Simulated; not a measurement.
# Charge state −1 of H_i (bond centre, by S) in CdS (F-43m), part 2 of 2

Aim: the structure, spin and electronic states of H_i (bond centre, by S) in CdS (F-43m) with charge −1. The model is a cell of 54 host atoms with 1 H put in.

Plane-wave PAW DFT, r2SCAN; relaxation and single points of a defect supercell at fixed charge in a uniform background.

So far: The structure; Geometry, r2SCAN.

**3. Single point**

Level of this step: plane-wave PAW DFT, r2SCAN; single point of a charged defect supercell on the structure relaxed with r2SCAN; PAW set soft_1.

Defect states can disperse in a cell of this size, so the energy is taken again at a 2×2×2 shifted mesh, on the relaxed structure. This run also reports how far each state near the gap is spread.

The sampling is now a 2×2×2 shifted mesh.

qm1.point/input.yaml

```yaml
crystal:
  checkpoint: "../qm1.relax.run"
  host: checkpoint
total_charge: -1
basis:
  ecutwfc: 500
  xc_grid: 2
hamiltonian:
  xc: r2scan
  pseudopotentials: { kind: paw, paw: { folder: soft_1 } }
kpoints:
  mp_grid: { grid: [2, 2, 2], shift: [0.5, 0.5, 0.5] }
scf:
  occupations: { method: fermi_dirac, width: 0.01 }
  max_iter: 60
output:
  forces: true
  eigenvalues: true
  charged_corrections:
    epsilon: 6.49
    static_epsilon: 10.34
    defect_position: [0.291667, 0.625, 0.625]
  eigenstates: { localisation: true }
  populations: true
  band_densities: [{ bands: [v1, v1] }, { bands: [c1, c1] }]
  write_density: true
  write_potential: true
  volumetric_format: npy
  elf: true
checkpoint:
  read: "../qm1.relax.run"
  write: "../qm1.point.run"
  compress: false
  write_wavefunctions: false
  write_every: 100000
```

Command:

```bash
$ dft run input.yaml --threads 4 --pin off --max-ram 15073MiB --backend cpu --events-out ev --progress --plain --runs-dir out
```

Numbers of over 12 decimals in the logs are rounded to 6 here.

Output:

```text
[...]
crystal.checkpoint: the structure is that of <dir>, a `relax` run, at its step 9: its result, under r2scan at a charge of -1 e; 55 atoms read, 0 with a starting moment; crystal.structure_sha256 for this input is
[...]
Crystal: 55 atoms, lattice volume = 1371.338 Å³
Basis set: ecut = 500 eV, 34717 PW (Γ), exchange–correlation on 192×192×192 points (8 copies of the dense FFT grid, shifted against one another)
Bands: 423, of which v1, the nominal top of the filled ones, is band 352 counted from 1 (351 counted from 0)
Symmetry: 1 space group operations
[...]
k-points: 4 of 8 (time reversal used)
[...]
SCF iter   7: F=-247748.076160 eV  HF=-247748.076160 eV  |F-HF|=1.75e-9  |Δ(HF+E_count)|=   1.79e-8  Δρ=1.20e-6  dr2=2.81e-8  dr2_τ=2.11e-9  ethr=1.42e-11  ⟨swp⟩=19.2  Hψ=15363  notcnv=0
SCF 1 converged in 7 iterations: F = -247748.076160 eV  dr2 = 2.81e-8
[...]
SCF converged after 7 iterations
Free energy (F): -247748.076160 eV
[...]
Internal energy: -247748.076160 eV  (E = F + TS)
E sigma→0 (E₀):  -247748.076160 eV
Fermi energy:    9.179511 eV
[...]
--- Forces (eV/Å), atoms counted from 1 ---
  atom   1  Cd     0.00825889     0.03002427     0.02674165
  atom   2  S     -0.01854357    -0.02274737    -0.01788055
  [... 7 atoms left out ...]
  atom  10  S     -0.04982734    -0.04773782    -0.04895528
  [... 1 atom left out ...]
  atom  12  S      0.01535330     0.01455900    -0.09427346
  [... 3 atoms left out ...]
  atom  16  S      0.01832856    -0.09497887     0.01942961
  atom  17  Cd     0.01643999     0.02618954     0.03087755
  [... 10 atoms left out ...]
  atom  28  S     -0.09366569     0.01738444     0.01463078
  atom  29  Cd     0.02790502     0.01019595     0.02192331
  [... 3 atoms left out ...]
  atom  33  Cd     0.02834576     0.02961270     0.01027682
  [... 1 atom left out ...]
  atom  35  Cd     0.00437826     0.00121184     0.00299484
  [... 12 atoms left out ...]
  atom  48  S     -0.02951551    -0.01113739    -0.03420085
  [... 6 atoms left out ...]
  atom  55  H      0.07195337     0.07258021     0.07019028
  max |Σ_I F_I| component: 3.80e-4 eV/Å
--- Charged-cell corrections in eV (Makov–Payne, q = -1.000 e, ε = 6.490 of the electrons, 10.340 with the ions) ---
[...]
E_corr1          = +0.288404  (monopole, q²α_M/2εL)
  F Makov-Payne    = n/a  (the rows are of the electrons' constant alone; dft place-levels tells what screens the charge)
[...]
--- Band table (eV) ---
[...]
[... further k-points left out ...]
--- Löwdin populations: 55 sites ---
  site symbol       q [e]
     0     Cd     18.7389
     1      S      7.1248
  [... 7 atoms left out ...]
     9      S      6.6355
  [... 1 atom left out ...]
    11      S      7.1151
  [... 3 atoms left out ...]
    15      S      7.1151
    16     Cd     18.7449
  [... 10 atoms left out ...]
    27      S      7.1149
    28     Cd     18.7449
  [... 3 atoms left out ...]
    32     Cd     18.7448
  [... 1 atom left out ...]
    34     Cd     18.8390
  [... 12 atoms left out ...]
    47      S      7.1205
  [... 6 atoms left out ...]
    54      H      0.9391
  spilling = 0.007200 (of n_electrons = 704.000000)
--- Band densities, each state counted as filled ---
  window                                       electrons  max residual (eV)  cut levels
  bands: [v1, v1]                               2.000000             2.2e-9           0
  bands: [c1, c1]                               2.000000             4.0e-4           0
```

It took 4.8 min on 4 threads of Arm Neoverse V2, shared host; peak memory 11 GiB.

The column dr2 measures how far the density is from self-consistency, as an energy; F and HF (Harris–Foulkes) agree once it is small.

Under r2SCAN at a 2×2×2 shifted mesh the largest force component on this structure is 0.09 eV/Å.

States next to the filling edge at the first k-point, on the run's own zero (eigenstates.tsv). The participation number counts the atoms that a state is spread over, of 55; bands count from 0.

| spin | band | energy (eV) | occupation | participation | largest share on | share |
| --- | --- | --- | --- | --- | --- | --- |
| both | 346 | 5.816 | 2.00 | 35.7 | S38 | 0.05 |
| both | 347 | 5.947 | 2.00 | 38.4 | S36 | 0.04 |
| both | 348 | 5.947 | 2.00 | 38.4 | S36 | 0.04 |
| both | 349 | 6.279 | 2.00 | 36.8 | S34 | 0.04 |
| both | 350 | 6.279 | 2.00 | 36.8 | S50 | 0.04 |
| both | 351 | 8.261 | 2.00 | 53.4 | Cd35 | 0.03 |
| both | 352 | 9.369 | 0.00 | 31.8 | Cd35 | 0.11 |
| both | 353 | 9.587 | 0.00 | 38.5 | S10 | 0.06 |
| both | 354 | 9.823 | 0.00 | 24.1 | H55 | 0.12 |
| both | 355 | 9.908 | 0.00 | 38.6 | Cd9 | 0.08 |
| both | 356 | 9.921 | 0.00 | 46.2 | Cd17 | 0.04 |

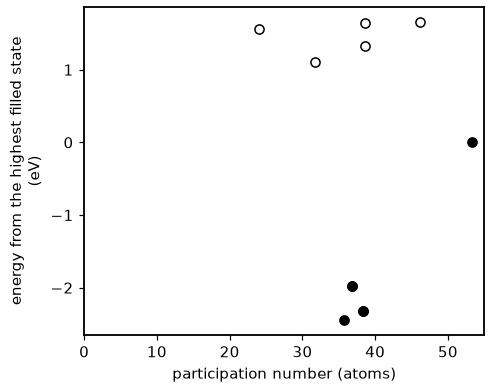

States next to the filling edge at the first k-point: energy against spread. Filled marks are occupied, open marks empty.

Under r2SCAN at the first k-point of a 2×2×2 shifted mesh, the highest filled state is spread over 53 of 55 atoms, and the lowest empty one, 1.11 eV above it, is spread over 32 of 55 atoms.

Valence electrons by atom (Löwdin), nearest atoms first, with the excess over far atoms of the same element, which can also hold differences between inequivalent host sites (the log counts sites from 0):

| atom | distance from the centre (Å) | electrons | excess |
| --- | --- | --- | --- |
| H55 | 0.30 | 0.939 | - |
| S10 | 1.65 | 6.636 | -0.489 |
| Cd35 | 2.06 | 18.839 | 0.095 |
| S16 | 3.26 | 7.115 | -0.010 |
| S12 | 3.26 | 7.115 | -0.010 |
| S28 | 3.26 | 7.115 | -0.010 |
| Cd29 | 3.37 | 18.745 | 0.001 |
| Cd17 | 3.38 | 18.745 | 0.001 |

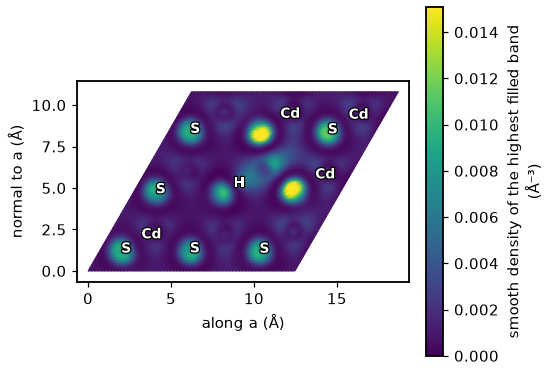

Smooth density of the highest filled band in the ac plane at fractional y = 0.625, through the centre, with atoms of S and Cd and H within 0.45 Å of it.

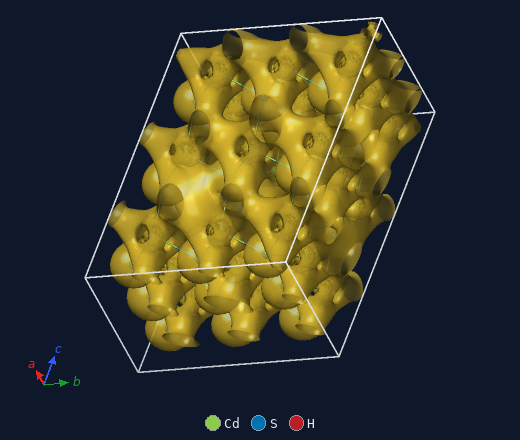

Surface of smooth density of the highest filled band = 0.0013 Å⁻³, which holds about 70 % of the integral of its size.

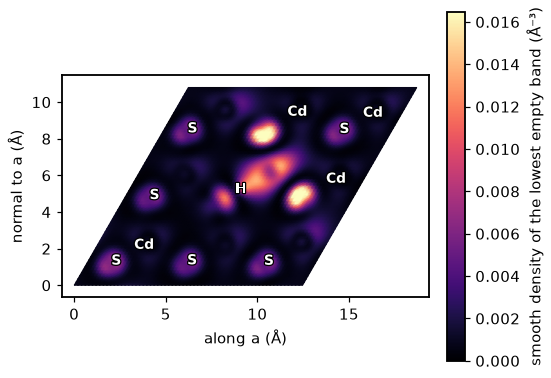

Smooth density of the lowest empty band in the ac plane at fractional y = 0.625, through the centre, with atoms of S and Cd and H within 0.45 Å of it.

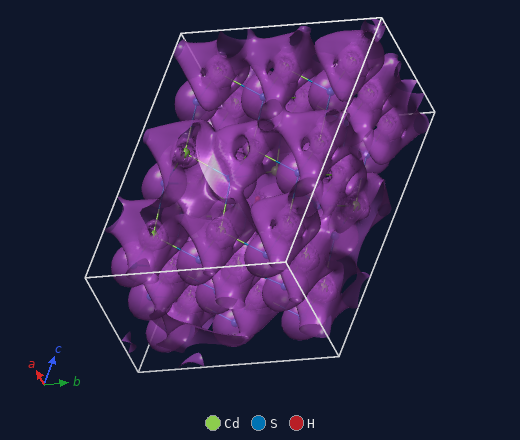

Surface of smooth density of the lowest empty band = 0.0012 Å⁻³, which holds about 70 % of the integral of its size.

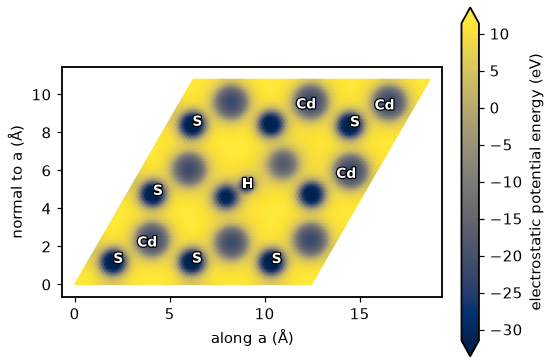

Electrostatic potential energy in the ac plane at fractional y = 0.625, through the centre, with atoms of S and Cd and H within 0.45 Å of it. With pseudopotentials it is smooth inside the atoms' cores, unlike the true potential.

From the caveats of place-levels on the r2SCAN run of this state at a 2×2×2 shifted mesh, each cut to its opening words:

- charge −1: how wide its charge is, is not read beside other atoms or cores, and a band state would take no correction
- charge −1: a band-filling correction moves a carrier to the host's band edge, which changes its energy by -1.741 eV

**4. Summary of results**

```
charge                                                                 : −1
total moment                                                           : none, the run has no spin polarisation
energy gained in the first finished relaxation of this state as set up : 3.88 eV, from the start as set up
largest displacement from the places given at the start                : 0.78 Å
neighbours of H55                                                      : S 1.34, Cd 2.36, Cd 3.18, Cd 3.19, Cd 3.20, S 3.45, S 3.46, S 3.48 Å
highest filled state at the first k-point                              : spread over 53 of 55 atoms
lowest empty state at the first k-point                                : 1.11 eV above it, spread over 32 of 55 atoms
```

At charge −1 the cell relaxes by 3.88 eV from its start (a figure that depends in part on that start) in its first finished relaxation; after the last one (r2SCAN) atoms stand up to 0.78 Å from the places given at the start; at the first k-point the highest filled state is spread over 53 of 55 atoms and the lowest empty one lies 1.11 eV above it. place-levels (r2SCAN) holds charge −1 at 0 μB, and puts (0/−1) at 1.55 eV (with band filling) (no change of the lowest state) above the valence top, with a gap of 1.54 eV. The energy fell by 3.876 eV from the randomly displaced start; against the sites as typed, Cd35 ends farthest off, by 0.78 Å, once the mean shift is taken out. Against a neutral run at the same places, place-levels reads the difference in charge as wide (3.84 Å where it is widest against the cell, wide from 1.76 Å); the carrier so read can be that of either run. Under r2SCAN at a 2×2×2 shifted mesh, the place-levels run that reads this state adds a band-filling term of -1.74 eV, which it does where it finds carriers beyond a band edge of the host. What this leaves open: r2SCAN makes the gap too small and tends to spread out bound carriers; spin–orbit coupling, which can matter with heavy atoms, is left out.

[Logs are printed without paths, hosts, clocks, repeated set-up lines and the standing remarks that a program may print on its own settings, such as how far it seeks lower states.]

[Hosts, paths, dates, database ids (printed as entryN), source tags and the programs' standing remarks are cut or masked in the printed files.]

[A defect's name tells the site on which it was built; relaxed atoms can leave that site.]

[For some hosts the program warned that the k-mesh of the response run may be too coarse for force constants and the static dielectric constant; such warnings are not shown here.]
